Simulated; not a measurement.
# CHF₃O₃S: density of states by element and shell

CHF₃O₃S in the monoclinic space group P2₁/c; a = 4.947 Å, b = 11.260 Å, c = 9.089 Å and β = 113.3°. Calculated with the r²SCAN functional (a plane-wave cutoff of 500 eV and 4 × 2 × 4 k-points); the density of states was taken on 8 × 4 × 4 k-points. The curves are smoothed (Gaussian, σ = 0.1 eV). Zero is the top of the valence band.

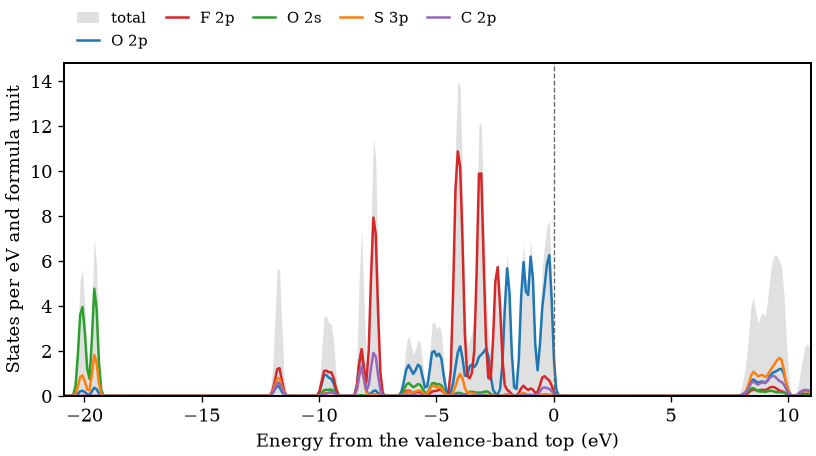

**Which shell gives the states between −20.3 and −19.5 eV, and how many electrons per formula unit do they hold?** Mainly O 2s (69 %) with S 3p (21 %); 4 electrons.

**Where in the plot is the highest peak of filled states, and what makes it?** Near −4.1 eV; mainly F 2p (77 %) with O 2p (14 %).

**Read off the gap.** About 8.0 eV.

**What are the highest filled states made of?** Mostly O 2p (80 %), counted over the uppermost 1 eV.

r²SCAN as a rule gives too small a gap.

Run time: 8.8 min on 4 threads of Arm Neoverse N1, shared host (SCF, bands and DOS, r2SCAN, HCSO3F3, 36 atoms, k-mesh 4×2×4, cutoff 500 eV, dense mesh 8×4×4).
